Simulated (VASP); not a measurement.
# Cd2Ni: a set of VASP runs, part 2 of 5

Aim: see what Cd2Ni gives as the level of theory, the job and the settings change. The cell is invented: other elements were put on sites of a known structure type. It may not be a known or stable phase. Left out of this account: 1 further run (relaxation: it ended without a result to show).

VASP 6.6.1, plane waves and PAW; the level of theory is named at each step.

Still holding for the runs below: The k-mesh is coarse for a metal.

So far, pressure (GPa): step 2 (rough relaxation of the start cell) 0.148.

### Step 3. Second relaxation

Level of this step: PBE, spin-polarised from a ferromagnetic start (one magnetic atom a cell); plane waves and PAW (Cd, Ni); invented cell (VASP).

The basis stayed that of the start cell while the cell moved. A rerun from the cell reached resets it; the error of the finite cutoff stays. The mesh changes with the cell too.

Contents of INCAR:

```
SYSTEM = Cd2Ni
PREC = Normal
ENCUT = 400
EDIFF = 1E-05
NELM = 60
ISMEAR = -1
SIGMA = 0.05
LREAL = .FALSE.
ALGO = Fast
GGA = PE
NBANDS = 24
ISPIN = 2
MAGMOM = 0 0 1
LMAXMIX = 4
LORBIT = 11
LWAVE = .FALSE.
LCHARG = .FALSE.
IBRION = 2
NSW = 40
ISIF = 3
EDIFFG = -0.04
```

Contents of POSCAR:

```
Cd2Ni
1.0
    4.6656859012     -0.0000000002      0.0000000000
   -2.3328429559      4.0406025215      0.0000000000
    0.0000000000      0.0000000000      2.8396536287
Cd Ni
2 1
Direct
    0.3333333300      0.6666666700      0.5000000000
    0.6666666700      0.3333333300      0.5000000000
    0.0000000000      0.0000000000      0.0000000000
```

Contents of KPOINTS:

```
Automatic mesh
0
Gamma
4 4 6
0 0 0
```

Potentials, in the order of the species: Cd and Ni (PBE family, release 64).

The run is started by

```bash
$ mpirun -np 1 vasp_std
```

Log:

```text
[... set-up lines as in an earlier step ...]
 entering main loop
       N       E                     dE             d eps       ncg     rms          rms(c)
DAV:   1     0.228378293953E+03    0.22838E+03   -0.14438E+04  1552   0.130E+03
DAV:   2     0.881321660072E+00   -0.22750E+03   -0.21446E+03  1584   0.342E+02
DAV:   3    -0.676845524551E+01   -0.76498E+01   -0.75579E+01  1816   0.789E+01
DAV:   4    -0.681973723152E+01   -0.51282E-01   -0.51276E-01  1832   0.583E+00
DAV:   5    -0.682083542819E+01   -0.10982E-02   -0.10982E-02  1912   0.827E-01    0.899E+00
RMM:   6    -0.730395524827E+01   -0.48312E+00   -0.45220E+00  1536   0.188E+01    0.105E+01
RMM:   7    -0.632647663067E+01    0.97748E+00   -0.16741E+00  1536   0.102E+01    0.533E+00
RMM:   8    -0.628465553252E+01    0.41821E-01   -0.12890E-01  1536   0.310E+00    0.198E+00
RMM:   9    -0.628615906787E+01   -0.15035E-02   -0.22024E-02  1536   0.124E+00    0.807E-01
RMM:  10    -0.628334245648E+01    0.28166E-02   -0.38979E-03  1551   0.622E-01    0.143E-01
RMM:  11    -0.628318899583E+01    0.15346E-03   -0.68190E-04  1534   0.187E-01    0.608E-02
RMM:  12    -0.628320617806E+01   -0.17182E-04   -0.16578E-04  1411   0.109E-01    0.370E-02
RMM:  13    -0.628321043107E+01   -0.42530E-05   -0.39782E-05  1075   0.388E-02
   1 F= -.62832104E+01 E0= -.62737589E+01  d E =-.628321E+01  mag=     0.0179
 curvature:   0.00 expect dE= 0.000E+00 dE for cont linesearch  0.000E+00
 trial: gam= 0.00000 g(F)=  0.271E-43 g(S)=  0.330E-02 ort = 0.000E+00 (trialstep = 0.100E+01)
 search vector abs. value=  0.330E-02
 bond charge predicted
       N       E                     dE             d eps       ncg     rms          rms(c)
DAV:   1    -0.631765320063E+01   -0.34447E-01   -0.74241E-01  1856   0.838E+00    0.145E+00
RMM:   2    -0.635770032891E+01   -0.40047E-01   -0.22479E-01  1536   0.415E+00    0.267E+00
RMM:   3    -0.628859706503E+01    0.69103E-01   -0.10310E-01  1536   0.258E+00    0.583E-01
RMM:   4    -0.628536499237E+01    0.32321E-02   -0.35338E-03  1536   0.526E-01    0.226E-01
RMM:   5    -0.628496412766E+01    0.40086E-03   -0.12689E-03  1536   0.295E-01    0.117E-01
RMM:   6    -0.628489014832E+01    0.73979E-04   -0.38076E-04  1534   0.185E-01    0.444E-02
RMM:   7    -0.628488935797E+01    0.79035E-06   -0.27019E-05  1097   0.379E-02
   2 F= -.62848894E+01 E0= -.62755107E+01  d E =-.167893E-02  mag=     0.0070
 trial-energy change:   -0.001679  1 .order   -0.000780   -0.003296    0.001735
 step:   0.8160(harm=  0.6550)  dis= 0.00000  next Energy=    -6.285043 (dE=-0.183E-02)
 bond charge predicted
       N       E                     dE             d eps       ncg     rms          rms(c)
DAV:   1    -0.628600543384E+01   -0.11153E-02   -0.24959E-02  1888   0.153E+00    0.273E-01
RMM:   2    -0.628746168589E+01   -0.14563E-02   -0.76918E-03  1536   0.763E-01    0.512E-01
RMM:   3    -0.628500398731E+01    0.24577E-02   -0.36485E-03  1532   0.491E-01    0.111E-01
RMM:   4    -0.628488460072E+01    0.11939E-03   -0.12807E-04  1536   0.103E-01    0.442E-02
RMM:   5    -0.628486444711E+01    0.20154E-04   -0.42708E-05  1246   0.531E-02    0.206E-02
RMM:   6    -0.628486208454E+01    0.23626E-05   -0.11149E-05   930   0.326E-02
   3 F= -.62848621E+01 E0= -.62754591E+01  d E =-.165165E-02  mag=     0.0037
 curvature:  -0.26 expect dE=-0.478E-04 dE for cont linesearch -0.402E-04
 trial: gam=-0.16151 g(F)=  0.104E-43 g(S)=  0.187E-03 ort = 0.719E-03 (trialstep = 0.963E+00)
 search vector abs. value=  0.403E-04
 reached required accuracy - stopping structural energy minimisation
```

It took 39 s on 1 MPI rank of AMD EPYC 7R43, shared host; peak memory 0.11 GiB.

OUTCAR, selected parts (step 3):

```text
  LATTYP: Found a hexagonal cell.
 ALAT       =     4.6656859012
 C/A-ratio  =     0.6086251173

The static configuration has the point symmetry D_6h.

 Found     16 irreducible k-points:

   k-points           NKPTS =     16   k-points in BZ     NKDIM =     16   number of bands    NBANDS=     24

   dimension x,y,z NGX =    24 NGY =   24 NGZ =   14
   dimension x,y,z NGXF=    48 NGYF=   48 NGZF=   28

   ENCUT  =  400.0 eV  29.40 Ry    5.42 a.u.   7.61  7.61  4.63*2*pi/ulx,y,z

   NELECT =      34.0000    total number of electrons

 E-fermi :   4.0284

 spin component 1
 k-point     1 :       0.0000    0.0000    0.0000
  band No.  band energies     occupation
    ...
     12       2.2697      1.00000
     13       2.2697      1.00000
     14       2.3212      1.00000
     15       3.4528      0.99999
     16       3.4528      0.99999
     17       6.4982      0.00000
     18       6.6595      0.00000
     19       6.6595      0.00000
     20       6.7543      0.00000
     21       6.7543      0.00000
    ...

 k-point     2 :       0.2500    0.0000    0.0000
  band No.  band energies     occupation
    ...
     13       2.3047      1.00000
     14       2.3355      1.00000
     15       3.4308      0.99999
     16       3.4563      0.99999
     17       3.4694      0.99999
     18       4.2193      0.02151
     19       5.9024      0.00000
     20       9.5858      0.00000
     21      10.0832      0.00000
     22      12.0650      0.00000
    ...

 k-point     3 :       0.5000    0.0000    0.0000
  band No.  band energies     occupation
    ...
     14       2.6239      1.00000
     15       2.9165      1.00000
     16       2.9900      1.00000
     17       3.4138      1.00000
     18       3.4598      0.99999
     19       5.7231      0.00000
     20      13.8168      0.00000
     21      13.9895      0.00000
     22      14.0647      0.00000
     23      14.3456      0.00000
    ...

 k-point     4 :       0.2500    0.2500    0.0000
  band No.  band energies     occupation
    ...
     14       2.5448      1.00000
     15       2.9722      1.00000
     16       3.2096      1.00000
     17       3.4252      0.99999
     18       3.4501      0.99999
     19       8.7387      0.00000
     20       8.8490      0.00000
     21      13.5607      0.00000
     22      15.3166      0.00000
     23      15.4431      0.00000
    ...

  Total       -0.0761080     -0.0761080      0.0038786      0.0000000     -0.0000000     -0.0000000
  in kB       -2.2892693     -2.2892693      0.1166649      0.0000000     -0.0000000     -0.0000000
  external PRESSURE =      -1.4872913 kB  Pullay stress =       0.0000000 kB

  energy-cutoff  :      400.00
  volume of cell :       53.27
      direct lattice vectors                 reciprocal lattice vectors
     4.648012264 -0.000000000  0.000000000     0.215145732  0.124214446  0.000000000
    -2.324006137  4.025296703 -0.000000000     0.000000000  0.248428892 -0.000000000
    -0.000000000  0.000000000  2.846943014    -0.000000000 -0.000000000  0.351253957

 POSITION                                       TOTAL-FORCE (eV/Angst)
 -----------------------------------------------------------------------------------
     -0.00000      2.68353      1.42347         0.000000      0.000000      0.000000
      2.32401      1.34177      1.42347        -0.000000     -0.000000     -0.000000
      0.00000      0.00000      0.00000         0.000000      0.000000     -0.000000
 -----------------------------------------------------------------------------------
    total drift:                                0.000000     -0.000000     -0.000000

  FREE ENERGIE OF THE ION-ELECTRON SYSTEM (eV)
  ---------------------------------------------------
  free  energy   TOTEN  =        -6.2848620845 eV

  energy  without entropy=       -6.2660560760  energy(sigma->0) =       -6.27545908

 total charge
# of ion       s       p       d       tot
------------------------------------------
    1        0.527   0.377   9.486  10.389
    2        0.527   0.377   9.486  10.389
    3        0.335   0.246   8.382   8.962
--------------------------------------------------
tot          1.388   0.999  27.353  29.740

 magnetization (x)
# of ion       s       p       d       tot
------------------------------------------
    1        0.000   0.000  -0.000   0.000
    2        0.000   0.000  -0.000   0.000
    3       -0.000   0.000   0.004   0.004
--------------------------------------------------
tot          0.000   0.000   0.004   0.004

[... 2 parts as in an earlier step ...]

[... 11 further parts left out ...]
```

Step by step:

```csv
step,energy less that of the first step (eV),largest force (eV/Å),pressure (GPa),volume (Å³)
1,0.0000,0.0000,-0.38,53.53
2,-0.0017,0.0000,0.80,53.20
3,-0.0017,0.0000,-0.15,53.27
```

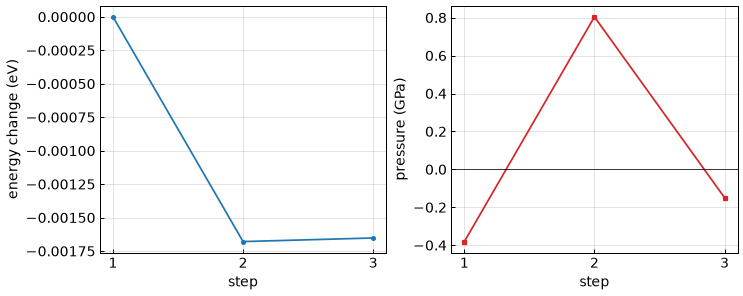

Energy and pressure along the relaxation.

```csv
"conventional cell, symmetrised",before,after,change
a (Å),4.666,4.648,-0.4 %
b (Å),4.666,4.648,-0.4 %
c (Å),2.840,2.847,+0.3 %
volume (Å³/atom),17.84,17.76,-0.5 %
```

Final coordinates:

```cif
data_structure
_symmetry_space_group_name_H-M 'P 1'
_symmetry_Int_Tables_number 1
_cell_length_a 4.6480
_cell_length_b 4.6480
_cell_length_c 2.8469
_cell_angle_alpha 90.000
_cell_angle_beta 90.000
_cell_angle_gamma 120.000
_cell_volume 53.27
loop_
_atom_site_label
_atom_site_type_symbol
_atom_site_fract_x
_atom_site_fract_y
_atom_site_fract_z
_atom_site_occupancy
Cd1 Cd 0.33333 0.66667 0.50000 1
Cd2 Cd 0.66667 0.33333 0.50000 1
Ni3 Ni 0.00000 0.00000 0.00000 1
```

This step gave:

```yaml
irreducible_k_points: 16
free_energy_toten: -6.285 eV
energy_at_zero_smearing: -6.275 eV
fermi_energy: 4.028 eV
pressure: -0.1487 GPa
moment_of_the_cell_from_the_last_line_of_the_log: 0 μB
scf_cycles_over_all_ionic_steps: 26
```

It ends with forces that vanish by symmetry and a pressure of -0.15 GPa.

### Step 4. Reference run

A single point gives energy, forces and stress at these settings.

Contents of INCAR:

```
SYSTEM = Cd2Ni
PREC = Accurate
ENCUT = 400
EDIFF = 1E-06
NELM = 100
ISMEAR = -1
SIGMA = 0.05
LREAL = .FALSE.
ALGO = Normal
GGA = PE
NBANDS = 24
ISPIN = 2
MAGMOM = 0 0 1
LMAXMIX = 4
LORBIT = 11
LWAVE = .FALSE.
LCHARG = .FALSE.
ISIF = 2
```

Contents of POSCAR:

```
Cd2Ni
1.0
    4.6480122640     -0.0000000002      0.0000000000
   -2.3240061373      4.0252967027      0.0000000000
    0.0000000000      0.0000000000      2.8469430143
Cd Ni
2 1
Direct
    0.3333333300      0.6666666700      0.5000000000
    0.6666666700      0.3333333300      0.5000000000
    0.0000000000      0.0000000000      0.0000000000
```

Contents of KPOINTS:

```
Automatic mesh
0
Gamma
6 6 8
0 0 0
```

The run is started by

```bash
$ mpirun -np 1 vasp_std
```

Log:

```text
[... set-up lines as in an earlier step ...]
 entering main loop
       N       E                     dE             d eps       ncg     rms          rms(c)
DAV:   1     0.225996553525E+03    0.22600E+03   -0.14327E+04  3400   0.129E+03
DAV:   2     0.596934532197E+00   -0.22540E+03   -0.21319E+03  3432   0.340E+02
DAV:   3    -0.676923429186E+01   -0.73662E+01   -0.72861E+01  4040   0.776E+01
DAV:   4    -0.682061902317E+01   -0.51385E-01   -0.51378E-01  3904   0.577E+00
DAV:   5    -0.682176867597E+01   -0.11497E-02   -0.11496E-02  4264   0.826E-01    0.915E+00
DAV:   6    -0.730842212733E+01   -0.48665E+00   -0.45467E+00  3432   0.287E+01    0.996E+00
DAV:   7    -0.634826680250E+01    0.96016E+00   -0.22555E+00  4312   0.226E+01    0.561E+00
DAV:   8    -0.630608076711E+01    0.42186E-01   -0.14709E-01  3848   0.371E+00    0.219E+00
DAV:   9    -0.630140561049E+01    0.46752E-02   -0.20793E-02  3872   0.179E+00    0.595E-01
DAV:  10    -0.630095606402E+01    0.44955E-03   -0.47152E-04  4144   0.217E-01    0.108E-01
DAV:  11    -0.630102095998E+01   -0.64896E-04   -0.16286E-04  3944   0.137E-01    0.619E-02
DAV:  12    -0.630102563598E+01   -0.46760E-05   -0.26064E-05  4128   0.638E-02    0.187E-02
DAV:  13    -0.630102568966E+01   -0.53683E-07   -0.21798E-06  2896   0.117E-02
   1 F= -.63010257E+01 E0= -.62935748E+01  d E =-.149018E-01  mag=    -0.0006
```

It took 90 s on 1 MPI rank; peak memory 0.15 GiB.

OUTCAR, selected parts (step 4):

```text
  LATTYP: Found a hexagonal cell.
 ALAT       =     4.6480122640
 C/A-ratio  =     0.6125076382

The static configuration has the point symmetry D_6h.

 Found     35 irreducible k-points:

   k-points           NKPTS =     35   k-points in BZ     NKDIM =     35   number of bands    NBANDS=     24

   dimension x,y,z NGX =    30 NGY =   30 NGZ =   20
   dimension x,y,z NGXF=    60 NGYF=   60 NGZF=   40

   ENCUT  =  400.0 eV  29.40 Ry    5.42 a.u.   7.58  7.58  4.64*2*pi/ulx,y,z

   NELECT =      34.0000    total number of electrons

 E-fermi :   4.0092

 spin component 1
 k-point     1 :       0.0000    0.0000    0.0000
  band No.  band energies     occupation
    ...
     12       2.2773      1.00000
     13       2.2773      1.00000
     14       2.3364      1.00000
     15       3.4679      0.99998
     16       3.4679      0.99998
     17       6.4964      0.00000
     18       6.6633      0.00000
     19       6.6633      0.00000
     20       6.7533      0.00000
     21       6.7533      0.00000
    ...

 k-point     2 :       0.1667    0.0000    0.0000
  band No.  band energies     occupation
    ...
     12       1.7626      1.00000
     13       2.3020      1.00000
     14       2.3292      1.00000
     15       3.4562      0.99998
     16       3.4696      0.99998
     17       4.1798      0.03188
     18       4.9368      0.00000
     19       6.0893      0.00000
     20       8.5043      0.00000
     21       8.8717      0.00000
    ...

 k-point     3 :       0.3333    0.0000    0.0000
  band No.  band energies     occupation
    ...
     14       2.4144      1.00000
     15       3.1292      1.00000
     16       3.4366      0.99999
     17       3.4732      0.99998
     18       3.6401      0.99938
     19       5.7977      0.00000
     20      10.8592      0.00000
     21      11.3773      0.00000
     22      13.9109      0.00000
     23      15.6398      0.00000
    ...

 k-point     4 :       0.5000   -0.0000    0.0000
  band No.  band energies     occupation
    ...
     14       2.6234      1.00000
     15       2.9279      1.00000
     16       3.0008      1.00000
     17       3.4287      0.99999
     18       3.4748      0.99998
     19       5.7268      0.00000
     20      13.8176      0.00000
     21      13.9887      0.00000
     22      14.0653      0.00000
     23      14.3451      0.00000
    ...

  Total       -0.0911355     -0.0911355     -0.2036172      0.0000000      0.0000000     -0.0000000
  in kB       -2.7412858     -2.7412858     -6.1246479      0.0000000      0.0000000     -0.0000000
  external PRESSURE =      -3.8690732 kB  Pullay stress =       0.0000000 kB

  energy-cutoff  :      400.00
  volume of cell :       53.27
      direct lattice vectors                 reciprocal lattice vectors
     4.648012264 -0.000000000  0.000000000     0.215145732  0.124214446  0.000000000
    -2.324006137  4.025296703  0.000000000     0.000000000  0.248428892  0.000000000
     0.000000000  0.000000000  2.846943014     0.000000000  0.000000000  0.351253957

 POSITION                                       TOTAL-FORCE (eV/Angst)
 -----------------------------------------------------------------------------------
     -0.00000      2.68353      1.42347        -0.000000      0.000000      0.000000
      2.32401      1.34177      1.42347         0.000000      0.000000      0.000000
      0.00000      0.00000      0.00000        -0.000000      0.000000      0.000000
 -----------------------------------------------------------------------------------
    total drift:                               -0.000000      0.000000      0.000000

  FREE ENERGIE OF THE ION-ELECTRON SYSTEM (eV)
  ---------------------------------------------------
  free  energy   TOTEN  =        -6.3010256897 eV

  energy  without entropy=       -6.2861238545  energy(sigma->0) =       -6.29357477

 total charge
# of ion       s       p       d       tot
------------------------------------------
    1        0.525   0.379   9.484  10.388
    2        0.525   0.379   9.484  10.388
    3        0.327   0.247   8.388   8.962
--------------------------------------------------
tot          1.376   1.005  27.356  29.737

 magnetization (x)
# of ion       s       p       d       tot
------------------------------------------
    1       -0.000   0.000   0.000   0.000
    2       -0.000   0.000   0.000   0.000
    3        0.000  -0.000  -0.002  -0.002
--------------------------------------------------
tot         -0.000   0.000  -0.002  -0.002

[... 1 part as in an earlier step ...]

[... 11 further parts left out ...]
```

This step gave:

| Property | Result |
| --- | --- |
| SCF cycles | 13 |
| irreducible k-points | 35 |
| free energy (TOTEN) | -6.301 eV |
| energy at zero smearing | -6.294 eV |
| Fermi energy | 4.009 eV |
| pressure | -0.3869 GPa |

At these settings, which differ from those of the relaxation, the cell is under a tension of 0.4 GPa.

(Continued in part 3 of 5.)

[Lines on the potential files, build, host, timing and source positions are cut from VASP's logs without a mark.]

[Logs are printed without paths, hosts, clocks, repeated set-up lines and the standing remarks that a program may print on its own settings, such as how far it seeks lower states.]

[Hosts, paths, dates, database ids (printed as entryN), source tags and the programs' standing remarks are cut or masked in the printed files.]

[A measured line is paired with the nearest computed mode of its activity, which favours agreement.]

[In band tables of VASP the shares of atoms and orbitals are scaled to a sum of 1 inside the atoms' spheres.]
